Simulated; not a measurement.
# BGeO (doublet): PBE, BLYP, r2SCAN, B97M-V, PBE0, B3LYP, wB97M-V, B2PLYP over vertical spin and charge gaps, def2-QZVPP

How well do these functionals follow the top wave-function level for BGeO (doublet) over vertical spin and charge gaps?

The runs use an electronic-structure code, Gaussian basis; def2-QZVPP, all electrons in the functionals, frozen cores in the correlation of double hybrids and RPA.

To be run: PBE, BLYP, r2SCAN, B97M-V, PBE0, B3LYP, wB97M-V, B2PLYP, at charge 0, doublet; charge 0, quartet; charge 1, singlet; charge 1, triplet.

8 further runs of the same task are left out: 8 set aside as unsound or not needed.

## (1) The system

The geometry is a PBE0/def2-TZVP stationary point (not a proven minimum). No spin-orbit coupling is included. The filled d shell of Ge may be among the frozen orbitals whatever the setting's name suggests; the logs give the count.

3 atoms, charge 0, spin multiplicity 2.

Atoms are counted from 1 here; the program's logs count them from 0.

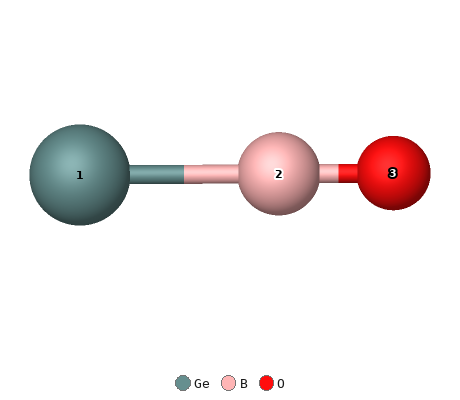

The geometry (germanium teal, boron pink, oxygen red); atoms are numbered from 1 in the order of the file.

As a file:

```xyz
3
charge 0, multiplicity 2
Ge    0.00000    0.00000    1.79860
B     0.00000    0.00000   -0.29570
O     0.00000    0.00000   -1.50290
```

No dispersion term is added; B97M-V, wB97M-V hold VV10 nonlocal correlation. B3LYP takes the VWN-RPA correlation.

The geometry shown and the zero of energy belong to the point charge 0, doublet. The yardstick, RCCSD(T), and other wave-function levels (R restricted, U unrestricted, valence and pair active spaces) come from earlier runs.

## (2) PBE, charge 0, doublet

in.yaml

```yaml
crystal:
  periodic: [false, false, false]
  atoms:
    - {symbol: Ge, position_ang: [0.000000, 0.000000, 1.798600]}
    - {symbol: B, position_ang: [0.000000, 0.000000, -0.295700]}
    - {symbol: O, position_ang: [0.000000, 0.000000, -1.502900]}
basis:
  gaussian: {orbitals: "def2-QZVPP.json"}
magnetization: {spin_polarized: true, initial_magnetization: 1}
hamiltonian: {xc: {name: PBE}}
output: {orbitals: {seedname: orbitals}}
```

Launch:

```bash
> dft run in.yaml --threads 1 --pin off --events-out ev --progress --plain --max-ram 2393MiB
```

What it wrote, cut to the lines that bear on the results:

```text
Functional definition: PBE
  name "PBE"
  cite "Perdew, Burke & Ernzerhof, Phys. Rev. Lett. 77, 3865 (1996) doi:10.1103/PhysRevLett.77.3865"
  parent pbe
[...]
872 factors; their error is unknown
[...]
mean field -59231.88684800 eV, -2176.7316928491 hartree, gradient 1.7e-5 eV, S^2 0.752724; 2 other end points of the search recorded, 0 dependent functions left out
reference -59231.88688583 eV, -2176.7316942395 hartree; 23, 22 occupied and 180, 181 virtual orbitals, 872 factors
Total energy: -59231.88688583 eV, -2176.7316942395 hartree
```

Wall time 9.5 s (1 thread of Arm Neoverse V2, shared host); peak memory 0.38 GiB.

From the report: ⟨S²⟩ of the determinant 0.753 (pure doublet: 0.75).

## (3) PBE, charge 0, quartet

in.yaml, as its differences from that of step 2:

```diff
@@ -8,3 +8,3 @@
   gaussian: {orbitals: "def2-QZVPP.json"}
-magnetization: {spin_polarized: true, initial_magnetization: 1}
+magnetization: {spin_polarized: true, initial_magnetization: 3}
 hamiltonian: {xc: {name: PBE}}
```

The command is unchanged.

What it wrote, cut to the lines that bear on the results:

```text
Functional definition: PBE
  name "PBE"
  cite "Perdew, Burke & Ernzerhof, Phys. Rev. Lett. 77, 3865 (1996) doi:10.1103/PhysRevLett.77.3865"
  parent pbe
[...]
872 factors; their error is unknown
[...]
mean field -59230.12805692 eV, -2176.6670584691 hartree, gradient 1.2e-5 eV, S^2 3.752028; 0 other end points of the search recorded, 0 dependent functions left out
reference -59230.12809550 eV, -2176.6670598869 hartree; 24, 21 occupied and 179, 182 virtual orbitals, 872 factors
Total energy: -59230.12809550 eV, -2176.6670598869 hartree
```

It took 5.5 s on 1 thread of Arm Neoverse V2, shared host.

From the report: ⟨S²⟩ of the determinant 3.752 (pure quartet: 3.75).

From charge 0, doublet: +40.6 kcal/mol.

## (4) PBE, charge 1, singlet

in.yaml, as its differences from that of step 3:

```diff
@@ -8,3 +8,3 @@
   gaussian: {orbitals: "def2-QZVPP.json"}
-magnetization: {spin_polarized: true, initial_magnetization: 3}
+total_charge: 1
 hamiltonian: {xc: {name: PBE}}
```

The command is unchanged.

What it wrote, cut to the lines that bear on the results:

```text
Functional definition: PBE
  name "PBE"
  cite "Perdew, Burke & Ernzerhof, Phys. Rev. Lett. 77, 3865 (1996) doi:10.1103/PhysRevLett.77.3865"
  parent pbe
[...]
872 factors; their error is unknown
[...]
mean field -59223.47676836 eV, -2176.4226281228 hartree, gradient 6.4e-5 eV, S^2 0.000000; 0 other end points of the search recorded, 0 dependent functions left out
reference -59223.47680828 eV, -2176.4226295901 hartree; 22, 22 occupied and 181, 181 virtual orbitals, 872 factors
Total energy: -59223.47680828 eV, -2176.4226295901 hartree
```

It took 2.8 s on 1 thread of Arm Neoverse V2, shared host.

From charge 0, doublet: +193.9 kcal/mol.

## (5) PBE, charge 1, triplet

in.yaml, as its differences from that of step 4:

```diff
@@ -9,2 +9,3 @@
 total_charge: 1
+magnetization: {spin_polarized: true, initial_magnetization: 2}
 hamiltonian: {xc: {name: PBE}}
```

Same command.

What it wrote, cut to the lines that bear on the results:

```text
Functional definition: PBE
  name "PBE"
  cite "Perdew, Burke & Ernzerhof, Phys. Rev. Lett. 77, 3865 (1996) doi:10.1103/PhysRevLett.77.3865"
  parent pbe
[...]
872 factors; their error is unknown
[...]
mean field -59221.36152337 eV, -2176.3448943033 hartree, gradient 2.5e-5 eV, S^2 2.006244; 9 other end points of the search recorded, 0 dependent functions left out
reference -59221.36156591 eV, -2176.3448958667 hartree; 23, 21 occupied and 180, 182 virtual orbitals, 872 factors
Total energy: -59221.36156591 eV, -2176.3448958667 hartree
```

Run time: 27 s. Hardware: 1 thread of Arm Neoverse V2, shared host; peak memory 0.44 GiB.

From the report: ⟨S²⟩ of the determinant 2.006 (pure triplet: 2.00).

From charge 0, doublet: +242.7 kcal/mol.

## (6) BLYP, charge 0, doublet

in.yaml, as its differences from that of step 5:

```diff
@@ -8,5 +8,3 @@
   gaussian: {orbitals: "def2-QZVPP.json"}
-total_charge: 1
-magnetization: {spin_polarized: true, initial_magnetization: 2}
-hamiltonian: {xc: {name: PBE}}
-output: {orbitals: {seedname: orbitals}}
+magnetization: {spin_polarized: true, initial_magnetization: 1}
+hamiltonian: {xc: {name: BLYP}}
```

The command is unchanged.

What it wrote, cut to the lines that bear on the results:

```text
Functional definition: BLYP
  name "BLYP"
  cite "Becke, Phys. Rev. A 38, 3098 (1988) doi:10.1103/PhysRevA.38.3098"
  cite "Lee, Yang & Parr, Phys. Rev. B 37, 785 (1988) doi:10.1103/PhysRevB.37.785"
[...]
872 factors; their error is unknown
[...]
mean field -59245.09894367 eV, -2177.2172284096 hartree, gradient 2.9e-5 eV, S^2 0.751850; 1 other end points of the search recorded, 0 dependent functions left out
reference -59245.09921787 eV, -2177.2172384862 hartree; 23, 22 occupied and 180, 181 virtual orbitals, 872 factors
Total energy: -59245.09921787 eV, -2177.2172384862 hartree
```

Wall time 10 s (1 thread of Arm Neoverse V2, shared host); peak memory 0.39 GiB.

From the report: ⟨S²⟩ of the determinant 0.752 (pure doublet: 0.75).

## (7) BLYP, charge 0, quartet

in.yaml, as its differences from that of step 6:

```diff
@@ -8,3 +8,3 @@
   gaussian: {orbitals: "def2-QZVPP.json"}
-magnetization: {spin_polarized: true, initial_magnetization: 1}
+magnetization: {spin_polarized: true, initial_magnetization: 3}
 hamiltonian: {xc: {name: BLYP}}
```

Launched as before.

What it wrote, cut to the lines that bear on the results:

```text
Functional definition: BLYP
  name "BLYP"
  cite "Becke, Phys. Rev. A 38, 3098 (1988) doi:10.1103/PhysRevA.38.3098"
  cite "Lee, Yang & Parr, Phys. Rev. B 37, 785 (1988) doi:10.1103/PhysRevB.37.785"
[...]
872 factors; their error is unknown
[...]
mean field -59243.09515622 eV, -2177.1435905790 hartree, gradient 2.7e-5 eV, S^2 3.751546; 3 other end points of the search recorded, 0 dependent functions left out
reference -59243.09542768 eV, -2177.1436005549 hartree; 24, 21 occupied and 179, 182 virtual orbitals, 872 factors
Total energy: -59243.09542768 eV, -2177.1436005549 hartree
```

It took 16 s on 1 thread of Arm Neoverse V2, shared host; peak memory 0.38 GiB.

From the report: ⟨S²⟩ of the determinant 3.752 (pure quartet: 3.75).

From charge 0, doublet: +46.2 kcal/mol.

## (8) BLYP, charge 1, singlet

in.yaml, as its differences from that of step 7:

```diff
@@ -8,3 +8,3 @@
   gaussian: {orbitals: "def2-QZVPP.json"}
-magnetization: {spin_polarized: true, initial_magnetization: 3}
+total_charge: 1
 hamiltonian: {xc: {name: BLYP}}
```

Same command.

What it wrote, cut to the lines that bear on the results:

```text
Functional definition: BLYP
  name "BLYP"
  cite "Becke, Phys. Rev. A 38, 3098 (1988) doi:10.1103/PhysRevA.38.3098"
  cite "Lee, Yang & Parr, Phys. Rev. B 37, 785 (1988) doi:10.1103/PhysRevB.37.785"
[...]
872 factors; their error is unknown
[...]
mean field -59236.85857342 eV, -2176.9144003885 hartree, gradient 8.1e-6 eV, S^2 0.000000; 0 other end points of the search recorded, 0 dependent functions left out
reference -59236.85886257 eV, -2176.9144110143 hartree; 22, 22 occupied and 181, 181 virtual orbitals, 872 factors
Total energy: -59236.85886257 eV, -2176.9144110143 hartree
```

Run time: 3.5 s. Hardware: 1 thread of Arm Neoverse V2, shared host.

From charge 0, doublet: +190.0 kcal/mol.

## (9) BLYP, charge 1, triplet

in.yaml, as its differences from that of step 8:

```diff
@@ -9,2 +9,3 @@
 total_charge: 1
+magnetization: {spin_polarized: true, initial_magnetization: 2}
 hamiltonian: {xc: {name: BLYP}}
```

Launched as before.

What it wrote, cut to the lines that bear on the results:

```text
Functional definition: BLYP
  name "BLYP"
  cite "Becke, Phys. Rev. A 38, 3098 (1988) doi:10.1103/PhysRevA.38.3098"
  cite "Lee, Yang & Parr, Phys. Rev. B 37, 785 (1988) doi:10.1103/PhysRevB.37.785"
[...]
872 factors; their error is unknown
[...]
mean field -59234.60085569 eV, -2176.8314307919 hartree, gradient 4.2e-5 eV, S^2 2.004006; 11 other end points of the search recorded, 0 dependent functions left out
reference -59234.60114219 eV, -2176.8314413208 hartree; 23, 21 occupied and 180, 182 virtual orbitals, 872 factors
Total energy: -59234.60114219 eV, -2176.8314413208 hartree
```

It took 31 s on 1 thread of Arm Neoverse V2, shared host; peak memory 0.44 GiB.

From the report: ⟨S²⟩ of the determinant 2.004 (pure triplet: 2.00).

From charge 0, doublet: +242.1 kcal/mol.

## (10) r2SCAN, charge 0, doublet

in.yaml, as its differences from that of step 9:

```diff
@@ -8,4 +8,3 @@
   gaussian: {orbitals: "def2-QZVPP.json"}
-total_charge: 1
-magnetization: {spin_polarized: true, initial_magnetization: 2}
-hamiltonian: {xc: {name: BLYP}}
+magnetization: {spin_polarized: true, initial_magnetization: 1}
+hamiltonian: {xc: {name: r2SCAN}}
```

The command is unchanged.

What it wrote, cut to the lines that bear on the results:

```text
Functional definition: r2SCAN
  name "r2SCAN"
  cite "Furness, Kaplan, Ning, Perdew & Sun, J. Phys. Chem. Lett. 11, 8208 (2020) doi:10.1021/acs.jpclett.0c02405"
  cite "Furness, Kaplan, Ning, Perdew & Sun, J. Phys. Chem. Lett. 11, 9248 (2020) doi:10.1021/acs.jpclett.0c03077"
  parent r2scan
[...]
872 factors; their error is unknown
[...]
mean field -59241.63049334 eV, -2177.0897652107 hartree, gradient 2.8e-5 eV, S^2 0.756245; 2 other end points of the search recorded, 0 dependent functions left out
reference -59241.63050908 eV, -2177.0897657893 hartree; 23, 22 occupied and 180, 181 virtual orbitals, 872 factors
Total energy: -59241.63050908 eV, -2177.0897657893 hartree
```

It took 24 s on 1 thread of Arm Neoverse V2, shared host; peak memory 0.43 GiB.

From the report: ⟨S²⟩ of the determinant 0.756 (pure doublet: 0.75).

## (11) r2SCAN, charge 0, quartet

in.yaml, as its differences from that of step 10:

```diff
@@ -8,3 +8,3 @@
   gaussian: {orbitals: "def2-QZVPP.json"}
-magnetization: {spin_polarized: true, initial_magnetization: 1}
+magnetization: {spin_polarized: true, initial_magnetization: 3}
 hamiltonian: {xc: {name: r2SCAN}}
```

Same command.

What it wrote, cut to the lines that bear on the results:

```text
Functional definition: r2SCAN
  name "r2SCAN"
  cite "Furness, Kaplan, Ning, Perdew & Sun, J. Phys. Chem. Lett. 11, 8208 (2020) doi:10.1021/acs.jpclett.0c02405"
  cite "Furness, Kaplan, Ning, Perdew & Sun, J. Phys. Chem. Lett. 11, 9248 (2020) doi:10.1021/acs.jpclett.0c03077"
  parent r2scan
[...]
872 factors; their error is unknown
[...]
mean field -59240.04713943 eV, -2177.0315780278 hartree, gradient 8.9e-5 eV, S^2 3.753826; 0 other end points of the search recorded, 0 dependent functions left out
reference -59240.04715480 eV, -2177.0315785926 hartree; 24, 21 occupied and 179, 182 virtual orbitals, 872 factors
Total energy: -59240.04715480 eV, -2177.0315785926 hartree
```

Run time: 14 s. Hardware: 1 thread of Arm Neoverse V2, shared host; peak memory 0.28 GiB.

From the report: ⟨S²⟩ of the determinant 3.754 (pure quartet: 3.75).

From charge 0, doublet: +36.5 kcal/mol.

## (12) r2SCAN, charge 1, singlet

in.yaml, as its differences from that of step 11:

```diff
@@ -8,3 +8,3 @@
   gaussian: {orbitals: "def2-QZVPP.json"}
-magnetization: {spin_polarized: true, initial_magnetization: 3}
+total_charge: 1
 hamiltonian: {xc: {name: r2SCAN}}
```

The command is unchanged.

What it wrote, cut to the lines that bear on the results:

```text
Functional definition: r2SCAN
  name "r2SCAN"
  cite "Furness, Kaplan, Ning, Perdew & Sun, J. Phys. Chem. Lett. 11, 8208 (2020) doi:10.1021/acs.jpclett.0c02405"
  cite "Furness, Kaplan, Ning, Perdew & Sun, J. Phys. Chem. Lett. 11, 9248 (2020) doi:10.1021/acs.jpclett.0c03077"
  parent r2scan
[...]
872 factors; their error is unknown
[...]
mean field -59232.96945691 eV, -2176.7714779929 hartree, gradient 5.6e-5 eV, S^2 0.000000; 0 other end points of the search recorded, 0 dependent functions left out
reference -59232.96946910 eV, -2176.7714784406 hartree; 22, 22 occupied and 181, 181 virtual orbitals, 872 factors
Total energy: -59232.96946910 eV, -2176.7714784406 hartree
```

Run time: 6.5 s. Hardware: 1 thread of Arm Neoverse V2, shared host.

From charge 0, doublet: +199.7 kcal/mol.

## (13) r2SCAN, charge 1, triplet

in.yaml, as its differences from that of step 12:

```diff
@@ -9,2 +9,3 @@
 total_charge: 1
+magnetization: {spin_polarized: true, initial_magnetization: 2}
 hamiltonian: {xc: {name: r2SCAN}}
```

Launched as before.

What it wrote, cut to the lines that bear on the results:

```text
Functional definition: r2SCAN
  name "r2SCAN"
  cite "Furness, Kaplan, Ning, Perdew & Sun, J. Phys. Chem. Lett. 11, 8208 (2020) doi:10.1021/acs.jpclett.0c02405"
  cite "Furness, Kaplan, Ning, Perdew & Sun, J. Phys. Chem. Lett. 11, 9248 (2020) doi:10.1021/acs.jpclett.0c03077"
  parent r2scan
[...]
872 factors; their error is unknown
[...]
mean field -59231.04191929 eV, -2176.7006422918 hartree, gradient 4.7e-5 eV, S^2 2.014136; 9 other end points of the search recorded, 0 dependent functions left out
reference -59231.04193514 eV, -2176.7006428741 hartree; 23, 21 occupied and 180, 182 virtual orbitals, 872 factors
Total energy: -59231.04193514 eV, -2176.7006428741 hartree
```

It took 75 s on 1 thread of Arm Neoverse V2, shared host; peak memory 0.54 GiB.

From the report: ⟨S²⟩ of the determinant 2.014 (pure triplet: 2.00).

From charge 0, doublet: +244.2 kcal/mol.

[end of part 1 of 3]
